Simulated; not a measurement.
# LiGa: structure types compared, part 3 of 3

Aim: relax 2 candidate structures of LiGa by the same steps and rank them by energy.

DFT PBE, scalar-relativistic, plane waves, PAW. Earlier steps stand in the parts before.

### 8 The relaxation (candidate B)

Input file input.yaml:

```yaml
crystal:
  lattice:
    - [5.3358589766, 0.0, 0.0]
    - [-2.6679294883, 4.6209894248, 0.0]
    - [0.0, 0.0, 4.4006927598]
  atoms:
    - { symbol: Li, position: [0.5, 0.0, 0.0] }
    - { symbol: Li, position: [0.5, 0.5, 0.0] }
    - { symbol: Li, position: [0.0, 0.5, 0.0] }
    - { symbol: Ga, position: [0.0, 0.0, 0.0] }
    - { symbol: Ga, position: [0.3333333333, 0.6666666667, 0.5] }
    - { symbol: Ga, position: [0.6666666667, 0.3333333333, 0.5] }
basis:
  ecutwfc: 420
kpoints:
  mp_grid: { grid: [12, 12, 8] }
hamiltonian:
  xc: pbe
scf:
  occupations: { method: gaussian, width: 0.1 }
output:
  forces: true
  stress: true
  eigenvalues: true
  write_density: true
  write_potential: true
  elf: true
  volumetric_format: npy
relax:
  adjacent_minimum: "off"
  f_tol: 0.01
  max_steps: 80
  cell: { stress_tol: 0.05 }
```

The run is started by

```
$ dft run input.yaml --threads 1 --pin off --max-ram 2560MiB --backend cpu --events-out ev --progress --plain --runs-dir out
```

The log of the run:

```text
Warning: RAYON_NUM_THREADS=1 ignored (pool sized by the plan → 1); use --threads N
Engine: dft, aarch64-unknown-linux-gnu
Pseudopotentials: kind: paw
Pseudopotential: Li, paw, valence charge 3, recommended cutoff 420 eV (normal), Li.paw
Pseudopotential: Ga, paw, valence charge 13, recommended cutoff 420 eV (normal), Ga.paw
Functional definition: PBE
  parameter kappa = 0.804
  parameter beta = 0.06672455060314922
  exchange = pbe_x(kappa = kappa, mu = beta*pi^2/3)
  correlation = pbe_c(beta = beta)
Crystal: 6 atoms, lattice volume = 108.508 Å³
Basis set: ecut = 420 eV, 2133 PW (Γ), exchange–correlation on 72×72×60 points (8 copies of the dense FFT grid, shifted against one another)
Bands: 30, of which v1, the nominal top of the filled ones, is band 24 counted from 1 (23 counted from 0)
Symmetry: 24 space group operations
Space group: P6/mmm (ITA 191), of the structure as read, at distance tolerance 4.8e-5 Å
k-points: 95 of 1152
Non-local potential: Li, projectors of the file, l = 0: 3, l = 1: 2, l = 2: 1
Non-local potential: Ga, projectors of the file, l = 0: 2, l = 1: 2, l = 2: 3, l = 3: 1
PAW form: soft (Blöchl's): semilocal exchange-correlation on the pseudo side does not see the compensation charge
PAW one-centre angular grid: Li, 110 points (default); XC on 64 Gauss nodes
PAW one-centre angular grid: Ga, 590 points (default); XC on 64 Gauss nodes
Initial density: superposition of atomic densities (neutral atoms: chi_scale 0, normalization atom), corrected by the library's trained network
Initial wavefunctions: pseudopotential atomic-orbital guess
Functional: x = pbe(κ = 0.804, μ = 0.2195149727645171), c = pbe(β = 0.06672455060314922)
SCF iter   1: F=—  HF=-11963.191258 eV  |F-HF|=—  |Δ(HF+E_count)|=         —  Δρ=1.48e-3  dr2=6.19e-3  ethr=1.77e-3  ⟨swp⟩=6.3  Hψ=11783  notcnv=0
preconditioner: auto → Kerker (q_TF=auto, 2.382 Å⁻¹)  [metal: Δε(μ)=0.014 eV  Ē_g=14.216 eV  σ=0.100 eV  W_gap=0.08  n_scr=26 (ndim 8)  ℏωp=23.1 eV  f_vac=0.002  D(μ)=2.72/eV (n_scr^D=20)]
SCF iter   2: F=—  HF=-11963.189014 eV  |F-HF|=—  |Δ(HF+E_count)|=   2.24e-3  Δρ=1.01e-3  dr2=3.43e-3  ethr=1.29e-5  ⟨swp⟩=1.0  Hψ=3625  notcnv=0
SCF iter   3: F=—  HF=-11963.188614 eV  |F-HF|=—  |Δ(HF+E_count)|=   4.00e-4  Δρ=7.05e-4  dr2=6.40e-4  ethr=7.15e-6  ⟨swp⟩=2.0  Hψ=4772  notcnv=0
SCF iter   4: F=—  HF=-11963.188115 eV  |F-HF|=—  |Δ(HF+E_count)|=   4.99e-4  Δρ=2.15e-4  dr2=6.98e-5  ethr=1.33e-6  ⟨swp⟩=2.0  Hψ=4739  notcnv=0
SCF iter   5: F=—  HF=-11963.188158 eV  |F-HF|=—  |Δ(HF+E_count)|=   4.23e-5  Δρ=1.11e-4  dr2=1.76e-5  ethr=1.45e-7  ⟨swp⟩=2.0  Hψ=4656  notcnv=0
SCF iter   6: F=—  HF=-11963.188164 eV  |F-HF|=—  |Δ(HF+E_count)|=   6.22e-6  Δρ=3.85e-5  dr2=1.95e-6  ethr=3.67e-8  ⟨swp⟩=2.0  Hψ=4745  notcnv=0
SCF iter   7: F=—  HF=-11963.188164 eV  |F-HF|=—  |Δ(HF+E_count)|=   3.36e-7  Δρ=2.18e-5  dr2=5.18e-7  ethr=4.05e-9  ⟨swp⟩=2.0  Hψ=4748  notcnv=0
SCF iter   8: F=-11963.188164 eV  HF=-11963.188164 eV  |F-HF|=1.44e-9  |Δ(HF+E_count)|=   1.93e-7  Δρ=9.72e-6  dr2=9.92e-8  ethr=2.08e-10  ⟨swp⟩=8.5  Hψ=18912  notcnv=0
SCF 1 converged in 8 iterations: F = -11963.188164 eV  dr2 = 9.92e-8
relax step   1: F+E_penalty+E_count = -11963.18816443 eV  Δ(F+E_penalty+E_count) = +0.000e0 eV  max|allowed force component| = 2.197e-17 eV/Å  Δτ_max = 0.0000 Å  P = +0.178 GPa  Ω = 108.508 Å³  (8 SCF iters, dr2 threshold 1.00e-7 eV, accepted)
Crystal: 6 atoms, lattice volume = 109.039 Å³
Initial density: handed on by an earlier stage of this run
Initial wavefunctions: those handed on with the density
iter 1 solved again at ethr=1.14e-6 eV; its pass at ethr=3.10e-3 eV (dr2=5.48e-4 eV) is discarded
SCF iter   1: F=—  HF=-11963.190178 eV  |F-HF|=—  |Δ(HF+E_count)|=         —  Δρ=4.45e-4  dr2=5.65e-4  ethr=1.14e-6  ⟨swp⟩=2.0  Hψ=13873  notcnv=0
preconditioner: auto → Kerker (q_TF=auto, 2.380 Å⁻¹)  [metal: Δε(μ)=0.004 eV  Ē_g=14.212 eV  σ=0.100 eV  W_gap=0.03  n_scr=26 (ndim 8)  ℏωp=23.0 eV  f_vac=0.004  D(μ)=2.80/eV (n_scr^D=20)]
SCF iter   2: F=—  HF=-11963.190138 eV  |F-HF|=—  |Δ(HF+E_count)|=   4.03e-5  Δρ=2.62e-4  dr2=2.17e-4  ethr=1.14e-6  ⟨swp⟩=1.0  Hψ=2850  notcnv=0
SCF iter   3: F=—  HF=-11963.190092 eV  |F-HF|=—  |Δ(HF+E_count)|=   4.55e-5  Δρ=1.05e-4  dr2=1.55e-5  ethr=4.52e-7  ⟨swp⟩=3.0  Hψ=4976  notcnv=0
SCF iter   4: F=—  HF=-11963.190083 eV  |F-HF|=—  |Δ(HF+E_count)|=   9.10e-6  Δρ=4.10e-5  dr2=4.43e-6  ethr=3.23e-8  ⟨swp⟩=2.0  Hψ=4699  notcnv=0
SCF iter   5: F=-11963.190082 eV  HF=-11963.190082 eV  |F-HF|=1.32e-7  |Δ(HF+E_count)|=   7.00e-7  Δρ=1.33e-5  dr2=3.84e-7  ethr=1.25e-9  ⟨swp⟩=6.3  Hψ=18344  notcnv=0
SCF 2 converged in 5 iterations: F = -11963.190082 eV  dr2 = 3.84e-7
relax step   2: F+E_penalty+E_count = -11963.19008212 eV  Δ(F+E_penalty+E_count) = -1.918e-3 eV  max|allowed force component| = 2.641e-17 eV/Å  Δτ_max = 0.0000 Å  P = +0.008 GPa  Ω = 109.039 Å³  energy of the carried Pulay correction = -6.945e-5 eV  (5 SCF iters, dr2 threshold 6.00e-7 eV, accepted)
Crystal: 6 atoms, lattice volume = 109.052 Å³
iter 1 solved again at ethr=2.23e-8 eV; its pass at ethr=3.10e-3 eV (dr2=1.07e-5 eV) is discarded
SCF iter   1: F=—  HF=-11963.190071 eV  |F-HF|=—  |Δ(HF+E_count)|=         —  Δρ=6.45e-5  dr2=1.03e-5  ethr=2.23e-8  ⟨swp⟩=2.0  Hψ=13656  notcnv=0
preconditioner: auto → Kerker (q_TF=auto, 2.380 Å⁻¹)  [metal: Δε(μ)=0.001 eV  Ē_g=14.208 eV  σ=0.100 eV  W_gap=0.01  n_scr=26 (ndim 8)  ℏωp=23.0 eV  f_vac=0.004  D(μ)=2.81/eV (n_scr^D=20)]
SCF iter   2: F=—  HF=-11963.190119 eV  |F-HF|=—  |Δ(HF+E_count)|=   4.86e-5  Δρ=3.70e-5  dr2=3.53e-6  ethr=2.14e-8  ⟨swp⟩=1.1  Hψ=2858  notcnv=0
SCF iter   3: F=—  HF=-11963.190119 eV  |F-HF|=—  |Δ(HF+E_count)|=   4.86e-7  Δρ=1.11e-5  dr2=1.73e-7  ethr=7.35e-9  ⟨swp⟩=2.4  Hψ=3697  notcnv=0
SCF iter   4: F=—  HF=-11963.190119 eV  |F-HF|=—  |Δ(HF+E_count)|=   7.38e-8  Δρ=5.65e-6  dr2=5.86e-8  ethr=3.60e-10  ⟨swp⟩=2.0  Hψ=4643  notcnv=0
SCF iter   5: F=-11963.190119 eV  HF=-11963.190119 eV  |F-HF|=1.25e-9  |Δ(HF+E_count)|=   4.19e-9  Δρ=1.77e-6  dr2=9.42e-9  ethr=2.73e-11  ⟨swp⟩=5.0  Hψ=15844  notcnv=0
SCF 3 converged in 5 iterations: F = -11963.190119 eV  dr2 = 9.42e-9
relax step   3: F+E_penalty+E_count = -11963.19011888 eV  Δ(F+E_penalty+E_count) = -3.676e-5 eV  max|allowed force component| = 2.660e-17 eV/Å  Δτ_max = 0.0000 Å  P = -0.001 GPa  Ω = 109.052 Å³  energy of the carried Pulay correction = -7.097e-5 eV  (5 SCF iters, dr2 threshold 1.31e-8 eV, accepted)
Initial wavefunctions: pseudopotential atomic-orbital guess (no wavefunctions were taken with the density)
iter 1 solved again at ethr=8.49e-8 eV; its pass at ethr=3.10e-3 eV (dr2=4.08e-5 eV) is discarded
SCF iter   1: F=—  HF=-11963.189681 eV  |F-HF|=—  |Δ(HF+E_count)|=         —  Δρ=1.89e-4  dr2=8.18e-7  ethr=8.49e-8  ⟨swp⟩=2.4  Hψ=17656  notcnv=0
preconditioner: auto → Kerker (q_TF=auto, 2.380 Å⁻¹)  [metal: Δε(μ)=0.001 eV  Ē_g=14.209 eV  σ=0.100 eV  W_gap=0.01  n_scr=26 (ndim 8)  ℏωp=23.0 eV  f_vac=0.004  D(μ)=2.81/eV (n_scr^D=20)]
SCF iter   2: F=—  HF=-11963.190074 eV  |F-HF|=—  |Δ(HF+E_count)|=   3.93e-4  Δρ=9.57e-5  dr2=2.25e-7  ethr=1.70e-9  ⟨swp⟩=2.0  Hψ=5155  notcnv=0
SCF iter   3: F=—  HF=-11963.190190 eV  |F-HF|=—  |Δ(HF+E_count)|=   1.16e-4  Δρ=5.73e-6  dr2=8.16e-9  ethr=4.68e-10  ⟨swp⟩=2.9  Hψ=4900  notcnv=0
SCF iter   4: F=—  HF=-11963.190190 eV  |F-HF|=—  |Δ(HF+E_count)|=   3.06e-7  Δρ=1.13e-6  dr2=2.69e-9  ethr=1.70e-11  ⟨swp⟩=2.0  Hψ=4843  notcnv=0
SCF iter   5: F=—  HF=-11963.190190 eV  |F-HF|=—  |Δ(HF+E_count)|=   1.57e-9  Δρ=5.91e-7  dr2=1.15e-9  ethr=5.60e-12  ⟨swp⟩=1.9  Hψ=3980  notcnv=0
SCF iter   6: F=—  HF=-11963.190190 eV  |F-HF|=—  |Δ(HF+E_count)|=  6.24e-10  Δρ=2.49e-7  dr2=2.15e-10  ethr=2.41e-12  ⟨swp⟩=2.0  Hψ=3359  notcnv=0
SCF iter   7: F=-11963.190190 eV  HF=-11963.190190 eV  |F-HF|=1.27e-11  |Δ(HF+E_count)|=  8.19e-11  Δρ=1.08e-7  dr2=3.08e-11  ethr=1.00e-12  ⟨swp⟩=5.0  Hψ=11728  notcnv=0
SCF 4 converged in 7 iterations: F = -11963.190190 eV  dr2 = 3.08e-11
relax step   4: F+E_penalty+E_count = -11963.19019032 eV  Δ(F+E_penalty+E_count) = -7.145e-5 eV  max|allowed force component| = 2.776e-17 eV/Å  Δτ_max = 0.0000 Å  P = -0.002 GPa  Ω = 109.052 Å³  stress off target by 3.12e-3 GPa  SCF on the basis re-selected at this cell (its energy is not comparable with the rows above)  (7 SCF iters)
basis re-selected at this cell: Δ(F+E_penalty+E_count) = -7.145e-5 eV, ΔP = -0.000 GPa vs the last step (what re-selecting the basis moved, of the pressure what is left beyond the Pulay correction that the steps carried, after the strain that the cell walked since its last selection, with what the two solves' SCF thresholds leave and, on support functions, any second-order correction that the steps lacked; it is no measure of the basis error at this ecutwfc). This SCF's stress stands 3.12e-3 GPa from its target on what of the cell is left free (relax.cell.stress_tol is 5.00e-2 GPa) and its largest allowed force component is 2.78e-17 eV/Å (relax.f_tol is 1.00e-2 eV/Å): within both
SCF converged after 7 iterations
Free energy (F): -11963.190190 eV
Harris-Foulkes:  -11963.190190 eV  (|F-HF|=1.27e-11)
Internal energy: -11963.176138 eV  (E = F + TS)
E sigma→0 (E₀):  -11963.183164 eV
Entropy (-TS):   -0.014052 eV (-2.342 meV/atom)
Fermi energy:    5.316677 eV
--- Per-component energies (eV) ---
  E_band       = -499.510179
  E_kinetic    = 409.471356
  E_local      = -6608.266496  (includes V_loc(G=0)·N_el)
  E_nonlocal   = 1165.083076
  E_hartree    = 2999.877460
  E_xc         = -238.932527
  E_vxc        = -213.873363  (∫ρ·V_xc dr)
  E_paw        = -6017.807518  (= ΣΔE_a)
  E_vpaw       = -1251.679356  (= ΣTr[D̂ρ^β])
  E_aug_tail   = -0.000304  (compensation charges beyond the density's cutoff)
  E_ewald      = -3672.601185
  E_smearing   = -0.014052  (= −TS)
  E_closure    = -0.000000  (closes the sum)
  Σ components = -11963.190190   (vs F -11963.190190, Δ=0.00e0)
--- Forces (eV/Å), atoms counted from 1 ---
  atom   1  Li     0.00000000     0.00000000     0.00000000
  atom   2  Li     0.00000000     0.00000000     0.00000000
  atom   3  Li     0.00000000     0.00000000     0.00000000
  atom   4  Ga    -0.00000000     0.00000000     0.00000000
  atom   5  Ga    -0.00000000    -0.00000000     0.00000000
  atom   6  Ga     0.00000000     0.00000000     0.00000000
  max |Σ_I F_I| component: 6.25e-31 eV/Å
--- Stress (GPa, compression-positive) ---
       -0.003119       0.000000       0.000000
       -0.000000      -0.003119       0.000000
        0.000000       0.000000       0.001401
  P = ⅓ Tr σ = -0.0016 GPa (-0.016 kbar)
--- Band table (eV; the first three rows and the last of 95) ---
  k-point 0: bands = ["-40.3378", "-40.2945", "-40.2945", "-9.5268", "-9.4997", "-9.4997", "-9.4782", "-9.4782", "-9.3098", "-9.3098", "-9.2922", "-9.2878", "-9.2878", "-9.2603", "-9.2603", "-9.2352", "-9.2352", "-9.2271", "-2.8121", "1.2971", "1.7953", "4.0705", "4.2838", "4.2838", "5.0869", "5.0869", "9.0571", "9.1704", "9.9143", "10.2149"]
  k-point 1: bands = ["-40.3378", "-40.2945", "-40.2945", "-9.5259", "-9.5002", "-9.5002", "-9.4786", "-9.4786", "-9.3099", "-9.3099", "-9.2913", "-9.2872", "-9.2872", "-9.2599", "-9.2599", "-9.2359", "-9.2359", "-9.2251", "-2.7313", "1.0229", "1.8977", "4.1867", "4.3739", "4.3739", "5.0914", "5.0914", "7.8602", "9.3528", "9.5450", "10.4444"]
  k-point 2: bands = ["-40.3378", "-40.2945", "-40.2945", "-9.5236", "-9.5013", "-9.5013", "-9.4795", "-9.4795", "-9.3101", "-9.3101", "-9.2889", "-9.2856", "-9.2856", "-9.2589", "-9.2589", "-9.2375", "-9.2375", "-9.2203", "-2.4988", "0.3940", "2.1954", "4.4819", "4.6238", "4.6238", "5.1025", "5.1025", "6.3969", "8.3484", "9.3088", "9.3088"]
  k-point 94: bands = ["-40.3161", "-40.3161", "-40.2945", "-9.5216", "-9.5018", "-9.5018", "-9.4806", "-9.4806", "-9.3593", "-9.3079", "-9.3079", "-9.2958", "-9.2635", "-9.2635", "-9.2322", "-9.2253", "-9.2253", "-9.2068", "-0.2960", "-0.2960", "-0.1759", "2.9526", "2.9963", "2.9963", "7.2974", "7.2974", "8.0776", "8.2988", "8.2988", "11.6390"]
--- Relaxed structure (3 steps of the walk, 3 accepted, 1 SCFs on fresh bases) ---
  F+E_penalty+E_count = -11963.19019032 eV   max|allowed force component| = 2.776e-17 eV/Å   (the final SCF, on the basis selected at the relaxed cell)
  cell:  # Å, volume = 109.0517 Å³
    - [5.324785796386423, 0.0, 0.0]
    - [-2.6623928981932115, 4.611399769381195, 0.0]
    - [0.0, 0.0, 4.441171602817199]
  atoms:
    - { symbol: Li, position: [0.5, -3.0446642442161376e-36, 0.0] }
    - { symbol: Li, position: [0.5, 0.5, 0.0] }
    - { symbol: Li, position: [0.0, 0.5, 0.0] }
    - { symbol: Ga, position: [7.56169184340289e-35, 1.5630331665907217e-35, 0.0] }
    - { symbol: Ga, position: [0.3333333333333333, 0.6666666666666667, 0.49999999999999994] }
    - { symbol: Ga, position: [0.6666666666666667, 0.3333333333333333, 0.49999999999999994] }
```

It took 70 s on 1 thread of Arm Neoverse V2, shared host; peak memory 0.52 GiB.

Step by step:

```
step  energy from step 1 (eV/cell)  largest force component (eV/Å)  pressure (GPa)  volume (Å³)
   1                        0.0000                          0.0000            0.18       108.51
   2                       -0.0019                          0.0000            0.01       109.04
   3                       -0.0020                          0.0000            0.00       109.05
   4                       -0.0020                          0.0000            0.00       109.05
```

Step 1 is the start. Step 4 repeats the geometry before it on a plane-wave basis chosen anew for that cell, so its energy need not be comparable with the rows above.

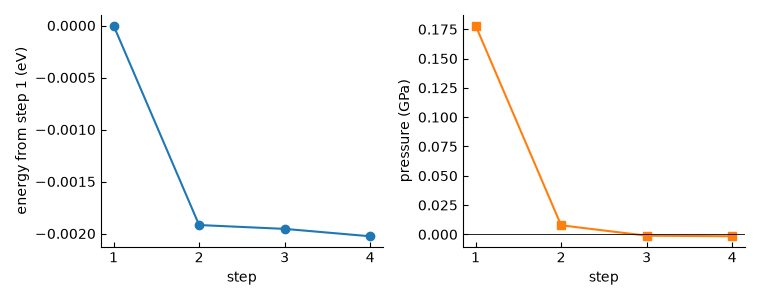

Energy and pressure along the relaxation.

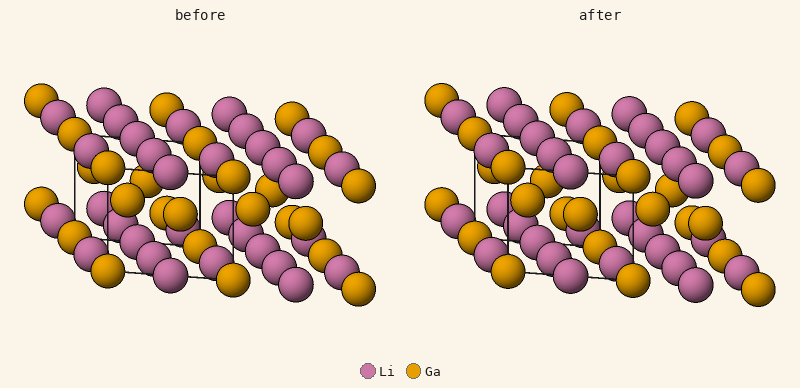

Before and after, at one scale. The change is too small to see at this scale.

|  | before | after | change |
| --- | --- | --- | --- |
| a (Å) | 5.336 | 5.325 | -0.2 % |
| b (Å) | 5.336 | 5.325 | -0.2 % |
| c (Å) | 4.401 | 4.441 | +0.9 % |
| volume (Å³/atom) | 18.08 | 18.18 | +0.5 % |
| shortest distance (Å) | 2.668 | 2.662 | -0.2 % |
| space group (0.01 Å) | P6/mmm | P6/mmm | same |

The run keeps the 24 symmetry operations of the start, so it could not have lowered the symmetry.

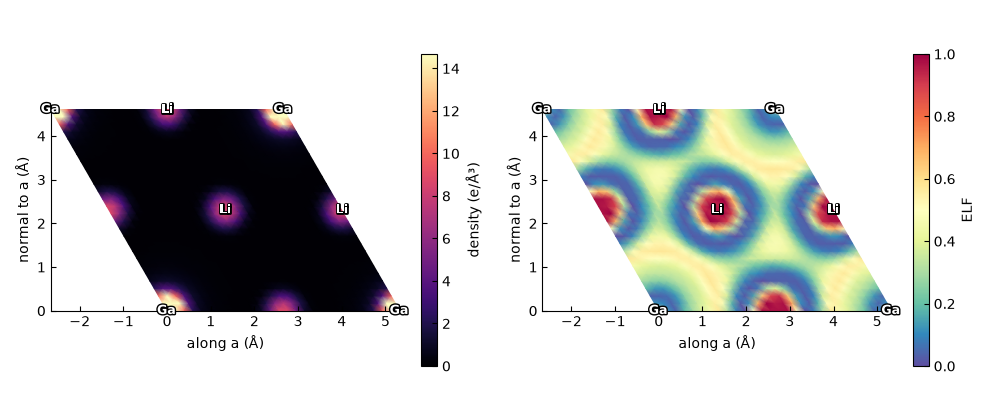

Density (left) and ELF (right) in a lattice plane of the grid's cell (edges 5.32 and 5.32 Å, at 0.000 of the third edge), which holds Li and Ga. Only atoms in the plane are labelled; the density scale stops at 14.68 e/Å³. Both are smooth fields of the valence electrons: close to the nuclei they are not physical.

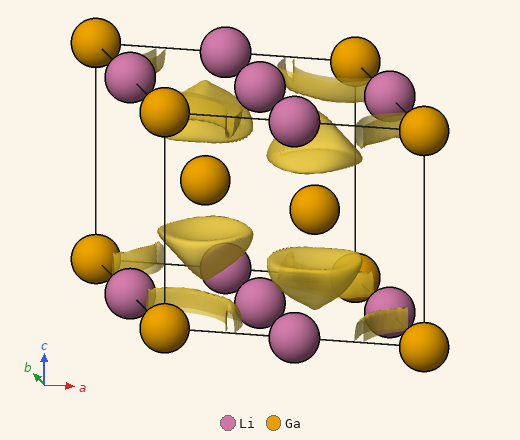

Surface of ELF = 0.52, drawn in one cell.

Maxima of ELF outside the ion cores: 0.68 between the atoms, 1.5 Å from Ga; 0.58 on the Li–Ga line, 1.3 Å from Li; 0.57 beside Ga, off the lines to its neighbours, 1.4 Å from Ga.

### 9 Results

What follows sums up all 3 parts.

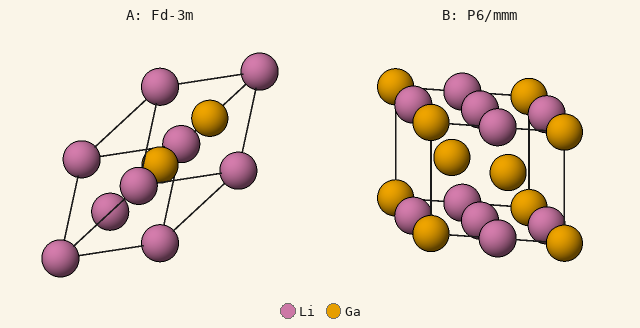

The relaxed structures, one cell each, at one scale.

Formation energies count from the elements, computed with the same settings in runs not shown here.

```
candidate                                                             start  space group at the end  atoms  volume (Å³/atom)  energy above the lowest (meV/atom)  gap on the mesh (eV)  formation energy (eV/atom)
        A  structure listed in a database for this formula (Fd-3m, No. 227)                   Fd-3m      4             15.28                                 0.0                  0.00                      -0.328
        B                                       CoSn type (P6/mmm, No. 191)                  P6/mmm      6             18.18                               317.0                  0.00                      -0.011
```

The lowest is A, in Fd-3m; B follows 317 meV/atom higher. Other structures, not tried here, may lie lower. With -0.33 eV/atom the lowest lies under the elements, which doesn't yet make it stable against other compounds of them.
